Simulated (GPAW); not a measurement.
## CdBr2: sheet polarisability

Aim: the sheet polarisability of CdBr2, with and without local fields.

Method: LDA and many-body steps on it, plane waves, in GPAW 26.7.0.

The database entry behind the starting cell has ideal inner coordinates that were not refined, so it need not match the best structure at ambient conditions.

## Step 1: The starting structure

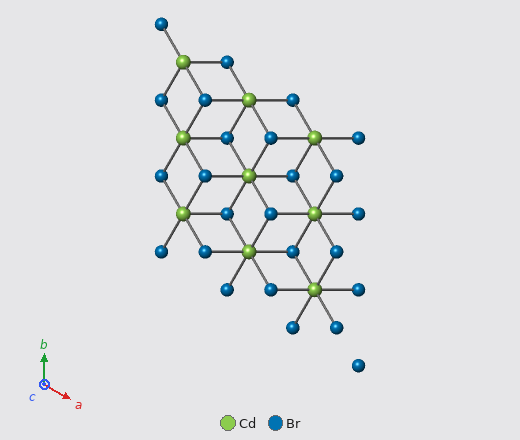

The starting structure, seen from above (cadmium green, bromine blue). 3×3×1 cells are drawn. Bonds to atoms that aren't drawn are left out. Some periodic images of atoms are drawn too.

The cell holds 3 atoms: 1 Cd and 2 Br. Cell: a = 3.985 Å, b = 3.985 Å, c = 14.100 Å, α = 90.0°, β = 90.0°, γ = 120.0°. It derives from CdBr2. Vacuum lies along c.

Coordinates:

```xyz
3
Lattice="3.9850 0.0000 0.0000 -1.9925 3.4511 0.0000 0.0000 0.0000 14.1000" Properties=species:S:1:pos:R:3
Cd    0.0000    2.3007    7.0500
Br    1.9925    1.1504    8.6201
Br    0.0000    0.0000    5.4799
```

## Step 2: Empty states on the mesh, 15×15×1 mesh, 79 bands

This step: GPAW 26.7.0; DFT, LDA, plane waves, PAW.

The sums over transitions need many empty states on a uniform mesh; this step solves for them.

run.py reads:

```python
import json
import numpy as np
from gpaw.mpi import world
from gpaw import GPAW

calc = GPAW('gs.gpw').fixed_density(kpts={'size': (15, 15, 1), 'gamma': True},
    nbands=92,
    convergence={'bands': 79},
    update_fermi_level=True,
    txt='nscf.txt')
calc.write('full.gpw', mode='all')
res = {}
kpts = calc.get_ibz_k_points()
res['kpts'] = kpts
res['eigenvalues'] = [calc.get_eigenvalues(kpt=k) for k in range(len(kpts))]
res['n_electrons'] = calc.get_number_of_electrons()

if world.rank == 0:
    with open('result.json', 'w') as f:
        json.dump(res, f, default=lambda x: x.tolist())
```

Run with:

```console
mpirun -n 4 gpaw python run.py
```

Numbers of over 12 decimals in the logs are rounded to 6 here.

Output:

```text
Diagonalizing LCAO Hamiltonian
Converting LCAO to pw mode
convergence criteria:
- Maximum integral of absolute [eigenst]ate change: 4e-08 eV^2 / valence electron
maximum number of iterations: 100

SCF iterations
|iter     |     time |      energy | eigst |  dens |
|iter:   1|  |             | +3.80 |       |
|iter:   2|  |             | +2.49 |       |
|iter:   3|  |             | +1.41 |       |
[...]
|iter:  11|  |             | -6.42 |       |
|iter:  12|  |             | -7.10 |       |
|iter:  13|  |             | -7.53c|       |
SCF steps: 13
  __  _  _
 | _ |_)|_||  |
 |__||  | ||/\| - 26.7.0

Input parameters:
  mode=PW(ecut=450.000000),
  convergence={'bands': 79},
  gpts=array([20, 20, 70]),
  kpts=MonkhorstPack(size=(15, 15, 1), gamma=True),
  maxiter=100,
  nbands=92,
  occupations=Occupations(name='fermi-dirac', width=0.001, fixmagmom=False),
  parallel={},
  xc=XC(name='LDA')
# Writing to full.gpw (mode='all')
  [... matrices ...]

timing:  # [seconds]
  Total: 0.060  # ━━━━━━━━━━━━━━━━━━━━━━━━━━━━━━━━━━━━━━━━━━━━━━━━━━━━━━━━━━━
```

Elapsed: 43 s, on 4 MPI ranks of Arm Neoverse V2, shared host; peak memory 1 GiB; 2.9 min of CPU time.

This step gave:

| Property | Result |
| --- | --- |
| gap | 3.098 eV |
| k of the valence top | 0, 0, 0 |
| k of the conduction bottom | 0, 0, 0 |
| least direct gap | 3.098 eV |
| k points computed | 27 |
| lowest point of the top converged band, above the valence top | 30.09 eV |

On this mesh the gap is 3.098 eV.

## Step 3: RPA response

The response function is computed on a frequency grid, with local fields up to the given cutoff.

This step: linear response, RPA, on LDA, plane waves, PAW.

run.py reads:

```python
import json
import numpy as np
from gpaw.mpi import world
from gpaw.response.df import DielectricFunction

df = DielectricFunction('full.gpw',
    ecut=50,
    nbands=79,
    eta=0.2,
    frequencies={'type': 'nonlinear', 'domega0': 0.05, 'omega2': 10.0},
    intraband=False,
    truncation='2D',
    txt='df.txt')
res = {'optical': {}, 'eels': []}
for d in 'x':
    y0, y = df.get_polarizability(direction=d, xc='RPA', filename=None)
    res['optical'][d] = [y0.real, y0.imag, y.real, y.imag]
res['w'] = df.get_frequencies()
for q_c in [[0.0666666667, 0, 0], [0.2, 0, 0], [0.4666666667, 0, 0], [0.8, 0, 0], [1.2, 0, 0]]:
    res['eels'].append(df.get_eels_spectrum(q_c=q_c, xc='RPA', filename=None))

if world.rank == 0:
    with open('result.json', 'w') as f:
        json.dump(res, f, default=lambda x: x.tolist())
```

Run with:

```console
mpirun -n 4 gpaw python run.py
```

Output:

```text
Using integrator: PointIntegrator
NonLinearFrequencyDescriptor(from 0.000 to 45.309 eV, 316 points)
Nonperiodic BCs:  [False False  True]
Using integrator: PointIntegrator
NonLinearFrequencyDescriptor(from 0.000 to 45.309 eV, 316 points)
Nonperiodic BCs:  [False False  True]

Calculating chi0 body with:
    Ground state adapter containing:
    Number of spins: 1
    Number of kpoints: 225
    Number of irreducible kpoints: 27
    Number of completely occupied states: 13
    Number of partially occupied states: 13
    Occupied states memory: 5.55419921875 M / cpu

    Linear response parametrization:
    q_c: [0.0, 0.0, 0.0]
    Number of frequency points: 316
    Planewave cutoff: 50.0
    Number of bands: 79
    Number of planewaves: 161
    Broadening (eta): 0.2
    comm.size: 4
    kncomm.size: 4
    blockcomm.size: 1

    Memory estimate of potentially large arrays:
        chi0_wGG: 124.985291 M / cpu
Integrating chi0 body.

Symmetries of q_c:
    Direct symmetries (Uq -> q): 6
    Indirect symmetries (TUq -> q): 6
In total 12 allowed symmetries.

  [... matrices ...]
27 groups of equivalent kpoints. 88.0% reduction.

Integral kind: spectral function

Calculating chi0 optical extensions with:
    Ground state adapter containing:
    Number of spins: 1
    Number of kpoints: 225
    Number of irreducible kpoints: 27
    Number of completely occupied states: 13
    Number of partially occupied states: 13
    Occupied states memory: 5.55419921875 M / cpu

    Linear response parametrization:
    Number of frequency points: 316
    Planewave cutoff: 50.0
    Number of bands: 79
    Number of planewaves: 161
    Broadening (eta): 0.2
Integrating chi0 head and wings.

Symmetries of q_c:
    Direct symmetries (Uq -> q): 6
    Indirect symmetries (TUq -> q): 6
In total 12 allowed symmetries.

  [... matrices ...]
27 groups of equivalent kpoints. 88.0% reduction.

Integral kind: spectral function wings

Calculating chi0 body with:
    Ground state adapter containing:
    Number of spins: 1
    Number of kpoints: 225
    Number of irreducible kpoints: 27
    Number of completely occupied states: 13
    Number of partially occupied states: 13
    Occupied states memory: 5.55419921875 M / cpu

    Linear response parametrization:
    q_c: [0.0666666667, 0.0, 0.0]
    Number of frequency points: 316
    Planewave cutoff: 50.0
    Number of bands: 79
    Number of planewaves: 156
    Broadening (eta): 0.2
    comm.size: 4
    kncomm.size: 4
    blockcomm.size: 1

    Memory estimate of potentially large arrays:
        chi0_wGG: 117.3427734375 M / cpu
Integrating chi0 body.

Symmetries of q_c:
    Direct symmetries (Uq -> q): 2
    Indirect symmetries (TUq -> q): 0
In total 2 allowed symmetries.

  [... matrices ...]
120 groups of equivalent kpoints. 46.666667% reduction.

Integral kind: spectral function

[... 4 further calls ...]
```

Run time: 55 s. Hardware: 4 MPI ranks; peak memory 2.4 GiB.

Numbers from this step:

- static polarisability of the sheet (Å): 1.624
- the same without local fields: 1.917

The static value is 1.62.

The Im polarisability of the sheet has structure finer than the step of the table below, so its rows give means over 2.5 eV, whole bins alone (the curve runs from 0 to 39.8 eV). Peaks (eV: height): xx, no local fields 5.20: 3.52, 6.20: 4.50, 8.00: 2.39; xx, local fields 6.20: 3.88, 8.80: 1.73.

RPA, broadening 0.2 eV. Im polarisability of the sheet against photon energy; means over each step:

| photon energy (eV) | xx, no local fields (Å) | xx, local fields (Å) |
| --- | --- | --- |
| 2.5 | 0.217 | 0.192 |
| 5.0 | 2.51 | 2.07 |
| 7.5 | 2.28 | 1.88 |
| 10.0 | 1.70 | 1.33 |
| 12.5 | 0.799 | 0.716 |
| 15.0 | 0.534 | 0.476 |
| 17.5 | 0.331 | 0.284 |
| 20.0 | 0.258 | 0.284 |
| 22.5 | 0.163 | 0.207 |
| 25.0 | 0.120 | 0.182 |
| 27.5 | 0.0941 | 0.169 |
| 30.0 | 0.0777 | 0.187 |
| 32.5 | 0.0463 | 0.121 |
| 35.0 | 0.0398 | 0.0438 |
| 37.5 | 0.0207 | 0.0418 |

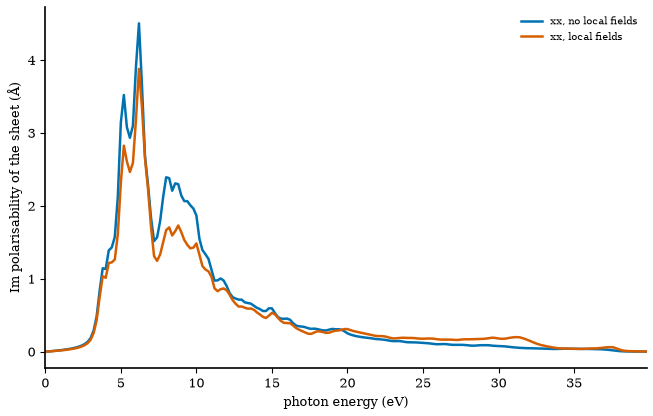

Im polarisability of the sheet against photon energy.

## Step 4: RPA response, local-field cutoff (15×15×1 mesh, 79 bands, screening to 100 eV, broadening 0.2 eV)

Edit run.py of step 3 so:

```diff
@@ -6,3 +6,3 @@
 df = DielectricFunction('full.gpw',
-    ecut=50,
+    ecut=100,
     nbands=79,
@@ -18,3 +18,3 @@
 res['w'] = df.get_frequencies()
-for q_c in [[0.0666666667, 0, 0], [0.2, 0, 0], [0.4666666667, 0, 0], [0.8, 0, 0], [1.2, 0, 0]]:
+for q_c in [[0.4666666667, 0, 0]]:
     res['eels'].append(df.get_eels_spectrum(q_c=q_c, xc='RPA', filename=None))
```

Run with:

```console
mpirun -n 4 gpaw python run.py
```

Output:

```text
Using integrator: PointIntegrator
NonLinearFrequencyDescriptor(from 0.000 to 45.309 eV, 316 points)
Nonperiodic BCs:  [False False  True]
Using integrator: PointIntegrator
NonLinearFrequencyDescriptor(from 0.000 to 45.309 eV, 316 points)
Nonperiodic BCs:  [False False  True]

Calculating chi0 body with:
    Ground state adapter containing:
    Number of spins: 1
    Number of kpoints: 225
    Number of irreducible kpoints: 27
    Number of completely occupied states: 13
    Number of partially occupied states: 13
    Occupied states memory: 5.55419921875 M / cpu

    Linear response parametrization:
    q_c: [0.0, 0.0, 0.0]
    Number of frequency points: 316
    Planewave cutoff: 100.0
    Number of bands: 79
    Number of planewaves: 449
    Broadening (eta): 0.2
    comm.size: 4
    kncomm.size: 4
    blockcomm.size: 1

    Memory estimate of potentially large arrays:
        chi0_wGG: 972.075134 M / cpu
Integrating chi0 body.

Symmetries of q_c:
    Direct symmetries (Uq -> q): 6
    Indirect symmetries (TUq -> q): 6
In total 12 allowed symmetries.

  [... matrices ...]
27 groups of equivalent kpoints. 88.0% reduction.

Integral kind: spectral function

Calculating chi0 optical extensions with:
    Ground state adapter containing:
    Number of spins: 1
    Number of kpoints: 225
    Number of irreducible kpoints: 27
    Number of completely occupied states: 13
    Number of partially occupied states: 13
    Occupied states memory: 5.55419921875 M / cpu

    Linear response parametrization:
    Number of frequency points: 316
    Planewave cutoff: 100.0
    Number of bands: 79
    Number of planewaves: 449
    Broadening (eta): 0.2
Integrating chi0 head and wings.

Symmetries of q_c:
    Direct symmetries (Uq -> q): 6
    Indirect symmetries (TUq -> q): 6
In total 12 allowed symmetries.

  [... matrices ...]
27 groups of equivalent kpoints. 88.0% reduction.

Integral kind: spectral function wings

Calculating chi0 body with:
    Ground state adapter containing:
    Number of spins: 1
    Number of kpoints: 225
    Number of irreducible kpoints: 27
    Number of completely occupied states: 13
    Number of partially occupied states: 13
    Occupied states memory: 5.55419921875 M / cpu

    Linear response parametrization:
    q_c: [0.4666666667, 0.0, 0.0]
    Number of frequency points: 316
    Planewave cutoff: 100.0
    Number of bands: 79
    Number of planewaves: 442
    Broadening (eta): 0.2
    comm.size: 4
    kncomm.size: 4
    blockcomm.size: 1

    Memory estimate of potentially large arrays:
        chi0_wGG: 942.001708984375 M / cpu
Integrating chi0 body.

Symmetries of q_c:
    Direct symmetries (Uq -> q): 2
    Indirect symmetries (TUq -> q): 0
In total 2 allowed symmetries.

  [... matrices ...]
120 groups of equivalent kpoints. 46.666667% reduction.

Integral kind: spectral function
```

Wall time 50 s (4 MPI ranks); peak memory 11 GiB; 3.3 min of CPU time.

This step gave:

| Property | Result |
| --- | --- |
| static polarisability of the sheet (Å) | 1.603 |
| the same without local fields | 1.917 |

The static value is 1.60.

## Step 5: RPA response, fewer bands (15×15×1 mesh, 18 bands, screening to 50 eV, broadening 0.2 eV)

Edit run.py of step 4 so:

```diff
@@ -6,4 +6,4 @@
 df = DielectricFunction('full.gpw',
-    ecut=100,
-    nbands=79,
+    ecut=50,
+    nbands=18,
     eta=0.2,
@@ -18,3 +18,3 @@
 res['w'] = df.get_frequencies()
-for q_c in [[0.4666666667, 0, 0]]:
+for q_c in []:
     res['eels'].append(df.get_eels_spectrum(q_c=q_c, xc='RPA', filename=None))
```

Run with:

```console
mpirun -n 4 gpaw python run.py
```

Output:

```text
Using integrator: PointIntegrator
NonLinearFrequencyDescriptor(from 0.000 to 23.082 eV, 237 points)
Nonperiodic BCs:  [False False  True]
Using integrator: PointIntegrator
NonLinearFrequencyDescriptor(from 0.000 to 23.082 eV, 237 points)
Nonperiodic BCs:  [False False  True]

Calculating chi0 body with:
    Ground state adapter containing:
    Number of spins: 1
    Number of kpoints: 225
    Number of irreducible kpoints: 27
    Number of completely occupied states: 13
    Number of partially occupied states: 13
    Occupied states memory: 5.55419921875 M / cpu

    Linear response parametrization:
    q_c: [0.0, 0.0, 0.0]
    Number of frequency points: 237
    Planewave cutoff: 50.0
    Number of bands: 18
    Number of planewaves: 161
    Broadening (eta): 0.2
    comm.size: 4
    kncomm.size: 4
    blockcomm.size: 1

    Memory estimate of potentially large arrays:
        chi0_wGG: 93.738968 M / cpu
Integrating chi0 body.

Symmetries of q_c:
    Direct symmetries (Uq -> q): 6
    Indirect symmetries (TUq -> q): 6
In total 12 allowed symmetries.

  [... matrices ...]
27 groups of equivalent kpoints. 88.0% reduction.

Integral kind: spectral function

Calculating chi0 optical extensions with:
    Ground state adapter containing:
    Number of spins: 1
    Number of kpoints: 225
    Number of irreducible kpoints: 27
    Number of completely occupied states: 13
    Number of partially occupied states: 13
    Occupied states memory: 5.55419921875 M / cpu

    Linear response parametrization:
    Number of frequency points: 237
    Planewave cutoff: 50.0
    Number of bands: 18
    Number of planewaves: 161
    Broadening (eta): 0.2
Integrating chi0 head and wings.

Symmetries of q_c:
    Direct symmetries (Uq -> q): 6
    Indirect symmetries (TUq -> q): 6
In total 12 allowed symmetries.

  [... matrices ...]
27 groups of equivalent kpoints. 88.0% reduction.

Integral kind: spectral function wings
```

Run time: 4.2 s. Hardware: 4 MPI ranks; peak memory 1.6 GiB.

Numbers from this step:

| Property | Result |
| --- | --- |
| static polarisability of the sheet (Å) | 1.404 |
| the same without local fields | 1.532 |

## Step 6: RPA response, scissors (15×15×1 mesh, 79 bands, screening to 50 eV, broadening 0.2 eV)

Edit run.py of step 5 so:

```diff
@@ -7,3 +7,3 @@
     ecut=50,
-    nbands=18,
+    nbands=79,
     eta=0.2,
@@ -12,2 +12,3 @@
     truncation='2D',
+    eshift=0.5,
     txt='df.txt')
```

Run with:

```console
mpirun -n 4 gpaw python run.py
```

Output:

```text
Using integrator: PointIntegrator
NonLinearFrequencyDescriptor(from 0.000 to 45.309 eV, 316 points)
Nonperiodic BCs:  [False False  True]
Using integrator: PointIntegrator
NonLinearFrequencyDescriptor(from 0.000 to 45.309 eV, 316 points)
Nonperiodic BCs:  [False False  True]

Calculating chi0 body with:
    Ground state adapter containing:
    Number of spins: 1
    Number of kpoints: 225
    Number of irreducible kpoints: 27
    Number of completely occupied states: 13
    Number of partially occupied states: 13
    Occupied states memory: 5.55419921875 M / cpu

[...]
Ground state adapter containing:
    Number of spins: 1
    Number of kpoints: 225
    Number of irreducible kpoints: 27
    Number of completely occupied states: 13
    Number of partially occupied states: 13
    Occupied states memory: 5.55419921875 M / cpu

    Linear response parametrization:
    Number of frequency points: 316
    Planewave cutoff: 50.0
    Number of bands: 79
    Number of planewaves: 161
    Broadening (eta): 0.2
Integrating chi0 head and wings.

Symmetries of q_c:
    Direct symmetries (Uq -> q): 6
    Indirect symmetries (TUq -> q): 6
In total 12 allowed symmetries.

  [... matrices ...]
27 groups of equivalent kpoints. 88.0% reduction.

Integral kind: spectral function wings
```

Elapsed: 8.6 s, on 4 MPI ranks; peak memory 2.2 GiB; 34 s of CPU time.

This step gave:

```yaml
static_polarisability_of_the_sheet_a: 1.516
the_same_without_local_fields: 1.783
```

The static value is 1.52.

## Step 7: RPA response, q off the mesh (15×15×1 mesh, 79 bands, screening to 30 eV, broadening 0.2 eV)

Edit run.py of step 6 so:

```diff
@@ -6,3 +6,3 @@
 df = DielectricFunction('full.gpw',
-    ecut=50,
+    ecut=30,
     nbands=79,
@@ -12,3 +12,2 @@
     truncation='2D',
-    eshift=0.5,
     txt='df.txt')
@@ -19,3 +18,3 @@
 res['w'] = df.get_frequencies()
-for q_c in []:
+for q_c in [[0.137, 0, 0]]:
     res['eels'].append(df.get_eels_spectrum(q_c=q_c, xc='RPA', filename=None))
```

Run with:

```console
mpirun -n 4 gpaw python run.py
```

Output:

```text
Using integrator: PointIntegrator
NonLinearFrequencyDescriptor(from 0.000 to 45.309 eV, 316 points)
Nonperiodic BCs:  [False False  True]
Using integrator: PointIntegrator
NonLinearFrequencyDescriptor(from 0.000 to 45.309 eV, 316 points)
Nonperiodic BCs:  [False False  True]

Calculating chi0 body with:
    Ground state adapter containing:
    Number of spins: 1
    Number of kpoints: 225
    Number of irreducible kpoints: 27
    Number of completely occupied states: 13
    Number of partially occupied states: 13
    Occupied states memory: 5.55419921875 M / cpu

[...]
Number of frequency points: 316
    Planewave cutoff: 30.0
    Number of bands: 79
    Number of planewaves: 69
    Broadening (eta): 0.2
    comm.size: 4
    kncomm.size: 4
    blockcomm.size: 1

    Memory estimate of potentially large arrays:
        chi0_wGG: 22.956482 M / cpu
Integrating chi0 body.

Symmetries of q_c:
    Direct symmetries (Uq -> q): 2
    Indirect symmetries (TUq -> q): 0
In total 2 allowed symmetries.

  [... matrices ...]
120 groups of equivalent kpoints. 46.666667% reduction.

Integral kind: spectral function

--- the script ended with ---
ValueError: Requested k-point is not on the grid. Please check that your q-points of interest are commensurate with the k-point grid.
```

Elapsed: 17 s, on 4 MPI ranks; peak memory 1.4 GiB.

The run stopped with an error after 17 s.

The program's words: ValueError: Requested k-point is not on the grid. Please check that your q-points of interest are commensurate with the k-point grid.

The fault put into this input: q off the mesh.

## Step 8: The runs together

Times are wall times on 4 MPI ranks of Arm Neoverse V2, shared host, good to a factor of about two.

The polarisability of a sheet is α = (ε − 1) L / 4π, with L the height of the cell, and does not depend on L.

| run | static polarisability (Å) | without local fields | time |
| --- | --- | --- | --- |
| RPA response | 1.62 | 1.92 | 55 s |
| RPA response, local-field cutoff (15×15×1 mesh, 79 bands, screening to 100 eV, broadening 0.2 eV) | 1.60 | 1.92 | 50 s |
| RPA response, fewer bands (15×15×1 mesh, 18 bands, screening to 50 eV, broadening 0.2 eV) | 1.40 | 1.53 | 4.2 s |
| RPA response, scissors (15×15×1 mesh, 79 bands, screening to 50 eV, broadening 0.2 eV) | 1.52 | 1.78 | 8.6 s |

## Step 9: Summary of results

* RPA response: static polarisability (Å) 1.62
* RPA response, local-field cutoff (15×15×1 mesh, 79 bands, screening to 100 eV, broadening 0.2 eV): static polarisability (Å) 1.60
* RPA response, fewer bands (15×15×1 mesh, 18 bands, screening to 50 eV, broadening 0.2 eV): static polarisability (Å) 1.40
* RPA response, scissors (15×15×1 mesh, 79 bands, screening to 50 eV, broadening 0.2 eV): static polarisability (Å) 1.52

What this shows: In the optical limit the electronic static polarisability (Å) is 1.62, against 1.92 without local fields. RPA response, local-field cutoff (15×15×1 mesh, 79 bands, screening to 100 eV, broadening 0.2 eV): static polarisability (Å) = 1.60. RPA response, fewer bands (15×15×1 mesh, 18 bands, screening to 50 eV, broadening 0.2 eV): static polarisability (Å) = 1.40. RPA response, scissors (15×15×1 mesh, 79 bands, screening to 50 eV, broadening 0.2 eV): static polarisability (Å) = 1.52. ε(0) converges slowly with a Γ-centred mesh, and this one is not shown settled. Unless a shift is named, the levels are those of the density functional, and only a kernel with a long-range part can bind an exciton.

[Paths, hosts, dates, memory and timing lines, banners, echoed tables and standing remarks are left out of the program output.]

[Logs are printed without paths, hosts, clocks, repeated set-up lines and the standing remarks that a program may print on its own settings, such as how far it seeks lower states.]

[Runs of the session that timed out or met a known fault of the program may be left out.]

[Hosts, paths, dates, database ids (printed as entryN), source tags and the programs' standing remarks are cut or masked in the printed files.]
